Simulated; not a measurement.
Run report: CuB₇ (charge −1), geometry relaxation

CuB₇, charge −1, multiplicity 2, computed with UKS PBE-D4/def2-SVPD.

The geometry: GFN1-xTB start. Figures and captions count atoms from 1; the log counts them from 0 in places.

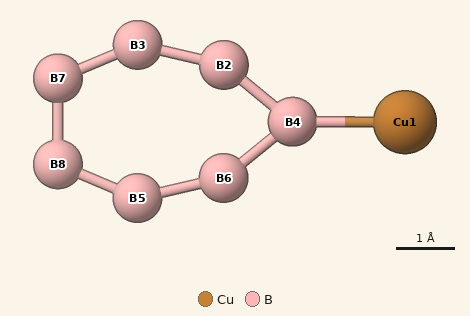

Fig. 1: The input geometry (ball-and-stick view, seen on its broad side; atoms are numbered from 1 in the order of the input). Sticks mark near contacts.

**Input**
```yaml
crystal:
  periodic: [false, false, false]
  atoms:
    - {symbol: Cu, position_ang: [0.929900, -3.616730, 0.059520]}
    - {symbol: B, position_ang: [1.101070, -0.292630, -0.018350]}
    - {symbol: B, position_ang: [1.059770, 1.257620, -0.055150]}
    - {symbol: B, position_ang: [0.441320, -1.707560, 0.022250]}
    - {symbol: B, position_ang: [-1.537070, 0.591000, 0.030590]}
    - {symbol: B, position_ang: [-0.817500, -0.783100, 0.032160]}
    - {symbol: B, position_ang: [0.142120, 2.463000, -0.027990]}
    - {symbol: B, position_ang: [-1.319630, 2.088400, -0.043030]}
basis:
  gaussian: {orbitals: def2-SVPD}
total_charge: -1
magnetization: {spin_polarized: true, initial_magnetization: 1}
hamiltonian: {xc: pbe, dispersion: d4}
scf: {lower_state_search: "off"}
output: {orbitals: {seedname: orbitals}}
relax: {f_tol: 0.02, max_steps: 100}
```

Hardware: 4 threads of AMD EPYC, 23 GiB of memory available, shared host.

Launched with:
```bash
dft run in.yaml --threads 4 --pin off --events-out ev --progress --plain --max-ram 4787MiB
```

**Log**
```
Functional definition: PBE
  name "PBE"
  cite "Perdew, Burke & Ernzerhof, Phys. Rev. Lett. 77, 3865 (1996) doi:10.1103/PhysRevLett.77.3865"
  parent pbe
  parameter kappa = 0.804
  parameter beta = 0.06672455060314922
  exchange = pbe_x(kappa = kappa, mu = beta*pi^2/3)
  correlation = pbe_c(beta = beta)
these checks for a lower state are left out or cut short: stability, starts, cluster_reference, orbital_swaps, neighbouring_geometries, increment
1513 factors; their error is unknown
mean field evaluation 1: about -48382.4896 eV, gradient 3.9e2 eV
mean field evaluation 2: about -46128.9755 eV, gradient 5.8e2 eV
mean field evaluation 4: about -46568.9213 eV, gradient 4.1e2 eV
mean field evaluation 8: about -49203.5557 eV, gradient 1.1e2 eV
mean field evaluation 16: about -49344.5356 eV, gradient 3.1e-1 eV
mean field -49344.49173058 eV, -1813.3766242009 hartree, gradient 1.5e-6 eV, S^2 0.758673; 0 other end points of the search recorded, 0 dependent functions left out
the calculation of the forces begins
reference -49344.49178175 eV, -1813.3766260815 hartree; 33, 32 occupied and 141, 142 virtual orbitals, 1513 factors
relax step   1: F+E_penalty+E_count = -49344.87607307 eV  Δ(F+E_penalty+E_count) = +0.000e0 eV  max|allowed force component| = 1.593e0 eV/Å  Δτ_max = 0.0000 Å  (77 SCF iters, accepted)
these checks for a lower state are left out or cut short: stability, starts, cluster_reference, orbital_swaps, neighbouring_geometries, increment
1513 factors; their error is unknown
mean field evaluation 32: about -49344.9551 eV, gradient 6.6e-5 eV
mean field -49344.95512289 eV, -1813.3936535544 hartree, gradient 2.1e-6 eV, S^2 0.761193; 0 other end points of the search recorded, 0 dependent functions left out
[... from here on the field's lines of each further geometry are left out, up to the last ...]
relax step   2: F+E_penalty+E_count = -49345.33328139 eV  Δ(F+E_penalty+E_count) = -4.572e-1 eV  max|allowed force component| = 1.210e0 eV/Å  Δτ_max = 0.1010 Å  (46 SCF iters, accepted)
relax step   3: F+E_penalty+E_count = -49345.71741486 eV  Δ(F+E_penalty+E_count) = -3.841e-1 eV  max|allowed force component| = 1.651e0 eV/Å  Δτ_max = 0.1951 Å  (39 SCF iters, accepted)
relax step   4: F+E_penalty+E_count = -49345.89660500 eV  Δ(F+E_penalty+E_count) = -1.792e-1 eV  max|allowed force component| = 1.434e0 eV/Å  Δτ_max = 0.0298 Å  (29 SCF iters, accepted)
relax step   5: F+E_penalty+E_count = -49346.30176982 eV  Δ(F+E_penalty+E_count) = -4.052e-1 eV  max|allowed force component| = 3.585e-1 eV/Å  Δτ_max = 0.1940 Å  (33 SCF iters, accepted)
relax step   6: F+E_penalty+E_count = -49346.33095237 eV  Δ(F+E_penalty+E_count) = -2.918e-2 eV  max|allowed force component| = 2.067e-1 eV/Å  Δτ_max = 0.0942 Å  (33 SCF iters, accepted)
relax step   7: F+E_penalty+E_count = -49346.33885744 eV  Δ(F+E_penalty+E_count) = -7.905e-3 eV  max|allowed force component| = 1.445e-1 eV/Å  Δτ_max = 0.0254 Å  (29 SCF iters, accepted)
relax step   8: F+E_penalty+E_count = -49346.34389510 eV  Δ(F+E_penalty+E_count) = -5.038e-3 eV  max|allowed force component| = 2.094e-1 eV/Å  Δτ_max = 0.0229 Å  (32 SCF iters, accepted)
relax step   9: F+E_penalty+E_count = -49346.35893637 eV  Δ(F+E_penalty+E_count) = -1.504e-2 eV  max|allowed force component| = 2.482e-1 eV/Å  Δτ_max = 0.0357 Å  (34 SCF iters, accepted)
relax step  10: F+E_penalty+E_count = -49346.52941570 eV  Δ(F+E_penalty+E_count) = -1.705e-1 eV  max|allowed force component| = 9.292e-1 eV/Å  Δτ_max = 0.1951 Å  (38 SCF iters, accepted)
relax step  11: F+E_penalty+E_count = -49346.89215344 eV  Δ(F+E_penalty+E_count) = -3.627e-1 eV  max|allowed force component| = 1.238e0 eV/Å  Δτ_max = 0.1950 Å  (39 SCF iters, accepted)
relax step  12: F+E_penalty+E_count = -49347.37512370 eV  Δ(F+E_penalty+E_count) = -4.830e-1 eV  max|allowed force component| = 1.110e0 eV/Å  Δτ_max = 0.1985 Å  (38 SCF iters, accepted)
relax step  13: F+E_penalty+E_count = -49347.57693997 eV  Δ(F+E_penalty+E_count) = -2.018e-1 eV  max|allowed force component| = 5.434e-1 eV/Å  Δτ_max = 0.1955 Å  (37 SCF iters, accepted)
relax step  14: F+E_penalty+E_count = -49347.59679381 eV  Δ(F+E_penalty+E_count) = -1.985e-2 eV  max|allowed force component| = 2.692e-1 eV/Å  Δτ_max = 0.0926 Å  (32 SCF iters, accepted)
relax step  15: F+E_penalty+E_count = -49347.60468362 eV  Δ(F+E_penalty+E_count) = -7.890e-3 eV  max|allowed force component| = 2.361e-1 eV/Å  Δτ_max = 0.0244 Å  (27 SCF iters, accepted)
relax step  16: F+E_penalty+E_count = -49347.60635535 eV  Δ(F+E_penalty+E_count) = -1.672e-3 eV  max|allowed force component| = 1.068e-1 eV/Å  Δτ_max = 0.0248 Å  (25 SCF iters, accepted)
the calculation of the forces begins
reference -49347.30334162 eV, -1813.4799490011 hartree; 33, 32 occupied and 141, 142 virtual orbitals, 1513 factors
relax step  17: F+E_penalty+E_count = -49347.60735921 eV  Δ(F+E_penalty+E_count) = -1.004e-3 eV  max|allowed force component| = 2.260e-2 eV/Å  Δτ_max = 0.0122 Å  (27 SCF iters, accepted)
these checks for a lower state are left out or cut short: stability, starts, cluster_reference, orbital_swaps, neighbouring_geometries, increment
1513 factors; their error is unknown
mean field evaluation 160: about -49347.3033 eV, gradient 4.5e-5 eV
mean field -49347.30326621 eV, -1813.4799462297 hartree, gradient 1.7e-6 eV, S^2 0.773488; 0 other end points of the search recorded, 0 dependent functions left out
the calculation of the forces begins
reference -49347.30331695 eV, -1813.4799480944 hartree; 33, 32 occupied and 141, 142 virtual orbitals, 1513 factors
relax step  18: F+E_penalty+E_count = -49347.60740030 eV  Δ(F+E_penalty+E_count) = -4.109e-5 eV  max|allowed force component| = 2.395e-3 eV/Å  Δτ_max = 0.0037 Å  (27 SCF iters, accepted)
```

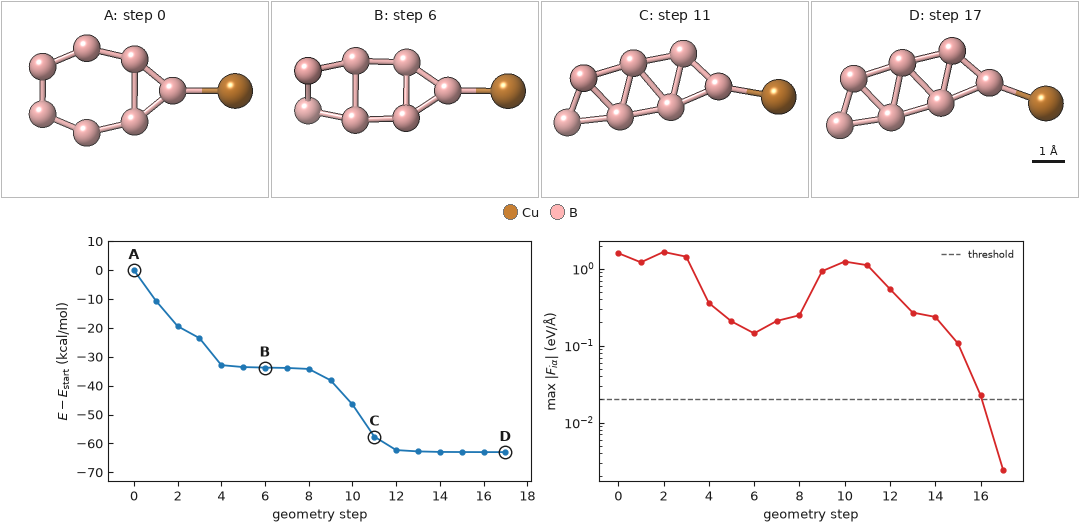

Fig. 2: Frames of the relaxation (ball-and-stick view, seen on its broad side) above the curves, on which the letters mark them (the first geometry is step 0 here and step 1 in the log).

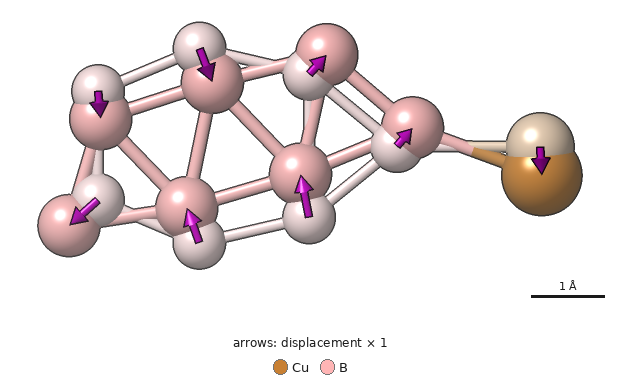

Fig. 3: Start (faint) and end (solid) with the displacements as pink arrows, at true length (ball-and-stick view, seen on its broad side). The two geometries are laid on each other by the best rigid fit. The largest move after the best rigid fit is that of B6, 0.61 Å. By element the largest moves are B 0.61 Å, Cu 0.40 Å. Among the contacts that change: B3–B6 2.774 → 1.753 Å, B3–B5 2.682 → 1.768 Å, B5–B7 2.515 → 1.705 Å, B2–B6 1.981 → 1.690 Å. New bonds form: B3–B5 (2.68 → 1.77 Å), B3–B6 (2.77 → 1.75 Å), B5–B7 (2.52 → 1.71 Å). Among the angles that change: B5–B8–B7 112.6° → 64.7°, B3–B2–B6 102.8° → 64.0°, B2–B3–B7 144.2° → 175.5°. Over 17 geometry steps the energy falls by 63.0 kcal/mol. The largest force component goes from 1.6 to 0.0024 eV/Å. (Atoms are counted from 1 in the order of the input.)

```
Total energy: -49347.60745104 eV, -1813.4911248158 hartree
Atom 0 at     0.513734    -3.743596     0.092278 Å, force    -0.000664     0.001676     0.000075 eV/Å
Atom 1 at     1.413448    -0.472009    -0.041921 Å, force    -0.001435    -0.001587    -0.000817 eV/Å
Atom 2 at     0.662986     0.962740    -0.055657 Å, force     0.000005     0.002395     0.001707 eV/Å
Atom 3 at     0.718913    -1.859052     0.027354 Å, force    -0.000027     0.001133    -0.000448 eV/Å
Atom 4 at    -1.101923     0.891137     0.016677 Å, force    -0.000532    -0.000499     0.000422 eV/Å
Atom 5 at    -0.274178    -0.516855     0.025977 Å, force     0.001744    -0.000699     0.000196 eV/Å
Atom 6 at    -0.196837     2.334008    -0.062056 Å, force     0.001371    -0.001316    -0.000778 eV/Å
Atom 7 at    -1.736163     2.403626    -0.002652 Å, force    -0.000461    -0.001102    -0.000358 eV/Å
Dipole moment:     0.274725    -2.036245     0.050139 e Å
Checks for a lower state left out: stability, starts, cluster_reference, orbital_swaps, neighbouring_geometries, increment
```

**Trajectory as extended XYZ (Å, eV, eV/Å), 13 of the 18 frames kept, from step=1 to step=18**
```
8
Properties=species:S:1:pos:R:3:forces:R:3 step=1 energy=-49344.87607
Cu    0.9299   -3.6167    0.0595   -0.1805   0.6990  -0.0150
B     1.1011   -0.2926   -0.0184   -0.3640  -1.5932  -0.0666
B     1.0598    1.2576   -0.0551    0.3191   0.3449  -0.0259
B     0.4413   -1.7076    0.0222    0.3523  -1.3205   0.0265
B    -1.5371    0.5910    0.0306   -0.4441   0.1517   0.0186
B    -0.8175   -0.7831    0.0322    1.0816  -1.2156   0.1056
B     0.1421    2.4630   -0.0280   -0.0390   1.5535   0.1371
B    -1.3196    2.0884   -0.0430   -0.7255   1.3802  -0.1803
8
Properties=species:S:1:pos:R:3:forces:R:3 step=2 energy=-49345.33328
Cu    0.9394   -3.6536    0.0612   -0.0712   0.2748  -0.0072
B     1.0795   -0.3362   -0.0600   -0.8445  -0.9671  -0.1707
B     1.0019    1.2583   -0.0611   -0.7702  -0.0529  -0.0266
B     0.4590   -1.7751    0.0250    0.1812  -0.6862   0.0142
B    -1.4866    0.6199    0.0316    0.7039   0.3344   0.0177
B    -0.7780   -0.8100    0.0720    1.2105  -0.4386   0.1929
B     0.1290    2.5381    0.0382   -0.4205   0.7054   0.3736
B    -1.3442    2.1587   -0.1071    0.0108   0.8303  -0.3938
8
Properties=species:S:1:pos:R:3:forces:R:3 step=4 energy=-49345.89661
Cu    0.9552   -3.7151    0.0631    0.0618  -0.2420   0.0040
B     1.0321   -0.4068   -0.1432   -0.6335   0.4740   0.0924
B     0.8566    1.2475   -0.0794   -1.4300  -0.3667   0.0615
B     0.4882   -1.8870    0.0286   -0.1136   0.4724  -0.0129
B    -1.3545    0.6818    0.0445    1.4344   0.3476  -0.0360
B    -0.7027   -0.8467    0.1543    0.3201   0.7324  -0.1086
B     0.0934    2.6532    0.1809   -0.6475  -0.9506  -0.2196
B    -1.3684    2.2731   -0.2489    1.0083  -0.4671   0.2193
8
Properties=species:S:1:pos:R:3:forces:R:3 step=5 energy=-49346.30177
Cu    0.9559   -3.7185    0.0626    0.0175  -0.0746  -0.0006
B     0.9972   -0.3954   -0.1648    0.0401   0.1312  -0.0886
B     0.6702    1.1951   -0.0911   -0.0971  -0.2513  -0.0259
B     0.4868   -1.8801    0.0274   -0.0443   0.1887  -0.0029
B    -1.1671    0.7280    0.0596    0.2124  -0.1162   0.0411
B    -0.6759   -0.8170    0.1763   -0.0884   0.1165   0.0849
B     0.0569    2.6224    0.2278    0.3184   0.0750   0.2760
B    -1.3240    2.2655   -0.2978   -0.3585  -0.0693  -0.2839
8
Properties=species:S:1:pos:R:3:forces:R:3 step=7 energy=-49346.33886
Cu    0.9477   -3.7071    0.0591   -0.0049  -0.0010  -0.0021
B     0.9935   -0.3866   -0.2313   -0.0320  -0.0067   0.0105
B     0.6540    1.1851   -0.1122    0.0483  -0.0164   0.0042
B     0.4839   -1.8613    0.0279    0.0128  -0.0230   0.0062
B    -1.1472    0.7376    0.0852   -0.0211   0.0433   0.0421
B    -0.6668   -0.7946    0.2459    0.0640   0.0703  -0.0301
B     0.0260    2.5803    0.3283   -0.1445  -0.1224  -0.0671
B    -1.2911    2.2465   -0.4029    0.0775   0.0559   0.0363
8
Properties=species:S:1:pos:R:3:forces:R:3 step=8 energy=-49346.34389
Cu    0.9377   -3.7082    0.0530   -0.0156  -0.0050  -0.0220
B     1.0072   -0.3890   -0.2205   -0.0070  -0.0197  -0.0576
B     0.6612    1.1809   -0.1084    0.0772  -0.0618   0.0705
B     0.4805   -1.8612    0.0117    0.0631  -0.0175   0.0973
B    -1.1423    0.7482    0.1016    0.0049   0.0640   0.0374
B    -0.6535   -0.7823    0.2600    0.0388   0.1015  -0.0647
B     0.0097    2.5678    0.3260   -0.1634  -0.2094  -0.1098
B    -1.3006    2.2439   -0.4235    0.0019   0.1479   0.0489
8
Properties=species:S:1:pos:R:3:forces:R:3 step=9 energy=-49346.35894
Cu    0.9314   -3.7112    0.0614   -0.0175   0.0138   0.0105
B     1.0157   -0.3942   -0.2462    0.0743  -0.1050   0.0230
B     0.6637    1.1694   -0.1198    0.0819  -0.0787   0.1176
B     0.4951   -1.8574    0.0441   -0.0278   0.0036  -0.0732
B    -1.1440    0.7605    0.0983    0.0171   0.1696  -0.0034
B    -0.6489   -0.7705    0.2332    0.1559   0.1056   0.0302
B    -0.0012    2.5401    0.3439   -0.0818  -0.2482  -0.1016
B    -1.3118    2.2632   -0.4149   -0.2021   0.1393  -0.0031
8
Properties=species:S:1:pos:R:3:forces:R:3 step=11 energy=-49346.89215
Cu    0.8067   -3.7649    0.1148   -0.1127   0.3143   0.1756
B     1.2262   -0.4775   -0.3033   -0.1688  -0.8721   0.4874
B     0.7020    1.0196   -0.1526   -0.6969  -0.4724   0.6947
B     0.5924   -1.8502    0.1797   -0.1226   0.4291  -0.9864
B    -1.1120    0.9158    0.0948    0.0584  -0.1744  -0.3918
B    -0.5102   -0.6071    0.0320    1.2377   0.4128   0.3126
B    -0.1316    2.3171    0.3220   -0.5123   0.2727  -1.0175
B    -1.5734    2.4473   -0.2874    0.3172   0.0900   0.7253
8
Properties=species:S:1:pos:R:3:forces:R:3 step=12 energy=-49347.37512
Cu    0.7480   -3.7755    0.1333   -0.1565   0.2825   0.1108
B     1.3153   -0.5311   -0.2109    0.0393   0.6472   0.3132
B     0.6591    0.9308   -0.0685   -0.3343   0.2507   0.1096
B     0.6081   -1.8547    0.1053   -0.1640  -1.1105  -0.4344
B    -1.0803    0.9331    0.0423   -0.6241   0.3935  -0.2282
B    -0.4072   -0.5507   -0.0103    0.7019   0.3975   0.2291
B    -0.1572    2.3484    0.1413   -0.0927  -0.3037  -0.5094
B    -1.6858    2.4997   -0.1324    0.6305  -0.5571   0.4092
8
Properties=species:S:1:pos:R:3:forces:R:3 step=14 energy=-49347.59679
Cu    0.5036   -3.7484    0.0953    0.0088   0.0694   0.0005
B     1.4156   -0.4766   -0.0570    0.0350   0.1448   0.0185
B     0.6811    0.9675   -0.0574   -0.2692   0.0036   0.0180
B     0.7270   -1.8607    0.0279   -0.1503  -0.0292  -0.0139
B    -1.0945    0.8922    0.0280   -0.1871   0.0392  -0.0286
B    -0.2718   -0.5081    0.0308    0.1914  -0.2628   0.0145
B    -0.2114    2.3238   -0.0495    0.2215   0.2552  -0.0488
B    -1.7497    2.4103   -0.0182    0.1498  -0.2203   0.0396
8
Properties=species:S:1:pos:R:3:forces:R:3 step=15 energy=-49347.60468
Cu    0.5158   -3.7491    0.0920    0.0039   0.0552  -0.0098
B     1.4102   -0.4706   -0.0478    0.0834  -0.0922   0.0021
B     0.6644    0.9640   -0.0545   -0.0864   0.1039   0.0221
B     0.7159   -1.8598    0.0212    0.0480  -0.0225   0.0405
B    -1.1026    0.8881    0.0160    0.0476   0.1494   0.0491
B    -0.2723   -0.5183    0.0402   -0.0951   0.0687  -0.0837
B    -0.1959    2.3424   -0.0528    0.0311  -0.2361  -0.0311
B    -1.7356    2.4034   -0.0143   -0.0325  -0.0265   0.0107
8
Properties=species:S:1:pos:R:3:forces:R:3 step=17 energy=-49347.60736
Cu    0.5160   -3.7457    0.0903    0.0004   0.0226  -0.0004
B     1.4130   -0.4722   -0.0421   -0.0058  -0.0030   0.0017
B     0.6628    0.9626   -0.0547   -0.0030   0.0025  -0.0033
B     0.7177   -1.8589    0.0274    0.0013  -0.0209   0.0020
B    -1.1026    0.8918    0.0188    0.0066  -0.0019  -0.0013
B    -0.2748   -0.5167    0.0288   -0.0013   0.0063  -0.0019
B    -0.1966    2.3340   -0.0638    0.0078   0.0013   0.0016
B    -1.7356    2.4051   -0.0047   -0.0061  -0.0069   0.0017
8
Properties=species:S:1:pos:R:3:forces:R:3 step=18 energy=-49347.60740
Cu    0.5137   -3.7436    0.0923   -0.0007   0.0017   0.0001
B     1.4134   -0.4720   -0.0419   -0.0014  -0.0016  -0.0008
B     0.6630    0.9627   -0.0557    0.0000   0.0024   0.0017
B     0.7189   -1.8591    0.0274    0.0000   0.0011  -0.0004
B    -1.1019    0.8911    0.0167   -0.0005  -0.0005   0.0004
B    -0.2742   -0.5169    0.0260    0.0017  -0.0007   0.0002
B    -0.1968    2.3340   -0.0621    0.0014  -0.0013  -0.0008
B    -1.7362    2.4036   -0.0027   -0.0005  -0.0011  -0.0004
```

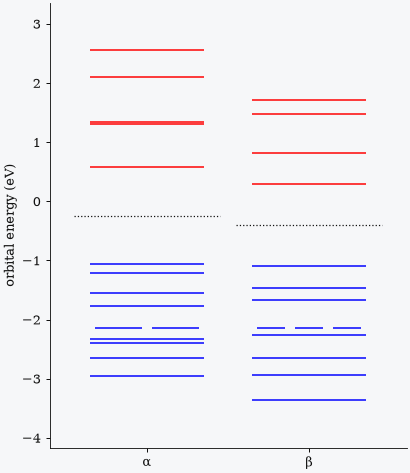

Fig. 4: Orbital energies near the frontier for α and β spins; the dotted line parts filled from empty levels, and levels within 0.02 eV of each other stand side by side. α: highest filled −1.05 eV, lowest empty 0.57 eV, 1.62 eV apart; β: highest filled −1.10 eV, lowest empty 0.30 eV, 1.40 eV apart.

**Results in brief**

```csv
quantity,value
outcome,converged
total energy,−49347.6075 eV
mean-field energy,−49347.3033 eV
dispersion energy,−0.3041 eV
⟨S²⟩,0.773
HOMO (either spin),−1.05 eV
LUMO (either spin),0.30 eV
largest force (length of the vector) at the end,0.003 eV/Å
wall time,49 s (CPU time 3 min)
peak memory,0.3 GiB
```
